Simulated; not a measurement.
# Pt: single-point calculation

System: Pt (I4/mmm, 2 atoms in the cell).
Method: DFT, LDA, plane waves, PAW, no spin polarisation.

The structure derives from a Materials Project entry. Figures and captions count atoms from 1; the log counts them from 0 in places.

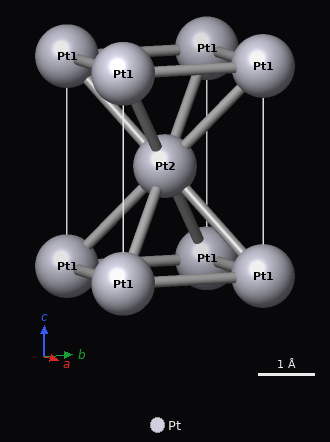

Fig. 1: The structure (ball-and-stick view of the reduced cell, seen slightly off an axis; atoms are numbered from 1 in the order of the input).

## Input file
```yaml
crystal:
  lattice:
    - [3.8122320042, 0.0, 0.0004458042]
    - [0.0, 3.8122320303, 0.0]
    - [-1.9058824791, 0.0, 2.0013463166]
  atoms:
    - { symbol: Pt, position: [0.0, 0.0, 0.0] }
    - { symbol: Pt, position: [0.5, 0.5, 0.0] }
basis:
  ecutwfc: 420
kpoints:
  mp_grid: { grid: [9, 9, 17] }
hamiltonian:
  xc: lda
scf:
  occupations: { method: gaussian, width: 0.1 }
output:
  forces: true
  eigenvalues: true
  stress: true
accuracy: high
```

Run on 4 threads of Intel Xeon @ 2.50GHz (Skylake/Cascade Lake), 192 GiB of memory available, shared host.

Launched with:
```bash
dft run input.yaml --threads 4 --pin off --max-ram 8192MiB --backend cpu --events-out ev --progress --plain --runs-dir out
```

## What the program printed
```
Engine: dft, x86_64-unknown-linux-gnu
Pseudopotentials: kind: paw
Pseudopotential: Pt, paw, valence charge 18, recommended cutoff 420 eV (normal), Pt.paw
Functional definition: SPW92
  exchange = slater_x
  correlation = pw_c
Crystal: 2 atoms, lattice volume = 29.089 Å³
Basis set: ecut = 420 eV, 565 PW (Γ)
Bands: 22, of which v1, the nominal top of the filled ones, is band 18 counted from 1 (17 counted from 0)
Symmetry: 8 space group operations
Space group: C2/m (ITA 12), of the structure as read, at distance tolerance 3.1e-5 Å
k-points: 385 of 1377
Non-local potential: Pt, projectors of the file, l = 0: 3, l = 1: 2, l = 2: 2, l = 3: 1
PAW form: soft (Blöchl's): semilocal exchange-correlation on the pseudo side does not see the compensation charge
PAW frozen core: Pt, regenerated for the run's functional, and the local potential with it (the file was generated under x = pbe(κ = 0.804, μ = 0.2195149727645171), c = pbe(β = 0.06672455060314922))
PAW one-centre angular grid: Pt, 590 points (default); XC on 64 Gauss nodes
Initial density: superposition of atomic densities (neutral atoms: chi_scale 0, normalization atom), corrected by the library's trained network
Initial wavefunctions: pseudopotential atomic-orbital guess
Functional: x = slater, c = lda
SCF iter   1: F=—  HF=-24489.959488 eV  |F-HF|=—  |Δ(HF+E_count)|=         —  Δρ=6.82e-3  dr2=5.28e-3  ethr=1.77e-3  ⟨swp⟩=5.0  Hψ=33825  notcnv=0
preconditioner: auto → Kerker (q_TF=auto, 2.827 Å⁻¹)  [metal: Δε(μ)=0.002 eV  Ē_g=9.713 eV  σ=0.100 eV  W_gap=0.01  n_scr=14 (ndim 8)  ℏωp=30.8 eV  f_vac=0.000  D(μ)=3.44/eV (n_scr^D=44)]
SCF iter   2: F=—  HF=-24489.959735 eV  |F-HF|=—  |Δ(HF+E_count)|=   2.47e-4  Δρ=3.57e-3  dr2=1.29e-3  ethr=1.47e-5  ⟨swp⟩=2.0  Hψ=14284  notcnv=0
SCF iter   3: F=—  HF=-24489.959415 eV  |F-HF|=—  |Δ(HF+E_count)|=   3.19e-4  Δρ=2.52e-4  dr2=4.39e-6  ethr=3.59e-6  ⟨swp⟩=2.0  Hψ=11855  notcnv=0
SCF iter   4: F=—  HF=-24489.959414 eV  |F-HF|=—  |Δ(HF+E_count)|=   1.25e-6  Δρ=3.70e-5  dr2=1.15e-7  ethr=1.22e-8  ⟨swp⟩=2.1  Hψ=14093  notcnv=0
iter 5 did not close the SCF: its close was put off for the readings that it lacked (scf_convergence_deferred on its scf_iter line)
SCF iter   5: F=-24489.959414 eV  HF=-24489.959414 eV  |F-HF|=3.67e-10  |Δ(HF+E_count)|=   2.47e-8  Δρ=6.39e-6  dr2=5.49e-9  ethr=3.20e-10  ⟨swp⟩=1.6  Hψ=10904  notcnv=0
iter 6 met the thresholds in force, and the SCF goes on for the forces or the stress (scf.convergence.dr2_threshold)
SCF iter   6: F=-24489.959414 eV  HF=-24489.959414 eV  |F-HF|=5.09e-11  |Δ(HF+E_count)|=  7.06e-10  Δρ=1.02e-6  dr2=8.99e-11  ethr=1.52e-11  ⟨swp⟩=2.0  Hψ=26300  notcnv=0
SCF iter   7: F=-24489.959414 eV  HF=-24489.959414 eV  |F-HF|=7.28e-12  |Δ(HF+E_count)|=  4.73e-11  Δρ=1.73e-7  dr2=4.55e-12  ethr=1.00e-12  ⟨swp⟩=4.0  Hψ=27170  notcnv=0
SCF 1 converged in 7 iterations: F = -24489.959414 eV  dr2 = 4.55e-12
  greatest PAW one-centre occupation: 1.000 electrons in one spin orbital (limit 2), on the Pt atom at site 1 (counted from 0), in its partial waves of l = 0
SCF converged after 7 iterations
Free energy (F): -24489.959414 eV
Harris-Foulkes:  -24489.959414 eV  (|F-HF|=7.28e-12)
Internal energy: -24489.942185 eV  (E = F + TS)
E sigma→0 (E₀):  -24489.950799 eV
Entropy (-TS):   -0.017230 eV (-8.615 meV/atom)
Fermi energy:    24.174745 eV
--- Per-component energies (eV) ---
  E_band       = -235.928708
  E_kinetic    = 1280.049879
  E_local      = -2841.227596  (includes V_loc(G=0)·N_el)
  E_nonlocal   = 413.802546
  E_hartree    = 1054.480021
  E_xc         = -522.341923
  E_vxc        = -607.517747  (∫ρ·V_xc dr)
  E_paw        = -18355.506956  (= ΣΔE_a)
  E_vpaw       = -589.996102  (= ΣTr[D̂ρ^β])
  E_aug_tail   = 0.000324  (compensation charges beyond the density's cutoff)
  E_ewald      = -5520.126219
  E_core_change = 0.927739  (= ΣΔE_core)
  E_smearing   = -0.017230  (= −TS)
  E_closure    = -0.000000  (closes the sum)
  Σ components = -24489.959414   (vs F -24489.959414, Δ=0.00e0)
--- Forces (eV/Å), atoms counted from 1 ---
  atom   1  Pt     0.00000000    -0.00000000    -0.00000000
  atom   2  Pt     0.00000000    -0.00000000     0.00000000
  max |Σ_I F_I| component: 8.78e-29 eV/Å
--- Stress (GPa, compression-positive) ---
        7.653415      -0.000000       0.015026
       -0.000000       7.398597       0.000000
        0.015026       0.000000      -0.009709
  P = ⅓ Tr σ = 5.0141 GPa (50.141 kbar)
--- Band table (eV; the first three rows and the last of 385) ---
  k-point 0: bands = ["-74.5802", "-74.5236", "-28.9631", "-28.6902", "-28.6415", "-28.4573", "-28.4368", "-28.4321", "13.4757", "16.6910", "17.1586", "19.7348", "20.3517", "20.3564", "22.0627", "22.8221", "24.1653", "24.4466", "25.0046", "26.1900", "33.8337", "35.1734"]
  k-point 1: bands = ["-74.5786", "-74.5236", "-28.9542", "-28.6994", "-28.6419", "-28.4748", "-28.4427", "-28.4380", "13.6573", "16.8204", "17.2842", "19.6236", "20.4523", "20.4570", "21.9192", "22.8663", "23.4749", "23.9176", "25.0049", "27.2478", "33.3004", "35.3955"]
  k-point 2: bands = ["-74.5741", "-74.5236", "-28.9286", "-28.7257", "-28.6427", "-28.5247", "-28.4596", "-28.4549", "14.1853", "17.1799", "17.6583", "19.3177", "20.7507", "20.7554", "21.5343", "22.0708", "22.9947", "23.2660", "25.0057", "28.8979", "32.6261", "34.9151"]
  k-point 384: bands = ["-74.5428", "-74.5397", "-28.9603", "-28.9426", "-28.5763", "-28.5558", "-28.5021", "-28.4860", "16.5372", "16.7487", "19.6940", "19.8274", "20.5375", "20.5497", "21.7437", "21.7670", "23.5946", "23.9651", "24.6851", "25.6966", "30.9235", "32.0939"]
```

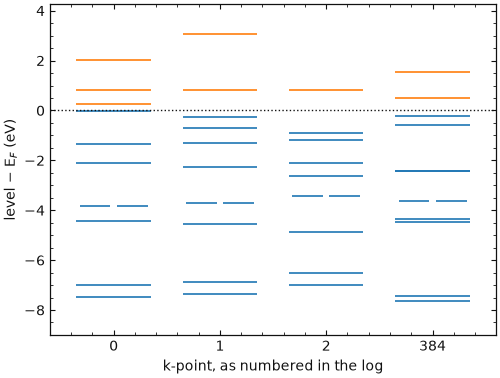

Fig. 2: Kohn–Sham levels near the Fermi level (dotted) at the few k-points that the log prints; levels within 0.02 eV of each other stand side by side. The system is metallic on the full mesh.

## Results in brief

| quantity | value |
| --- | --- |
| outcome | converged |
| space group (tolerance 0.01 Å) | I4/mmm (139) |
| electrons treated | 36 |
| free energy | −24489.9594 eV |
| Fermi energy | 24.175 eV |
| gap on the k-point mesh | none (metallic) |
| pressure | 5.01 GPa |
| largest force (length of the vector) | under 0.001 eV/Å |
| wall time | 5.4 s (CPU time 19 s) |
| peak memory | 0.52 GiB |

## Remarks

Settings chosen away from the usual ones: accuracy set to high. Spin–orbit coupling is left out, which matters for Pt.
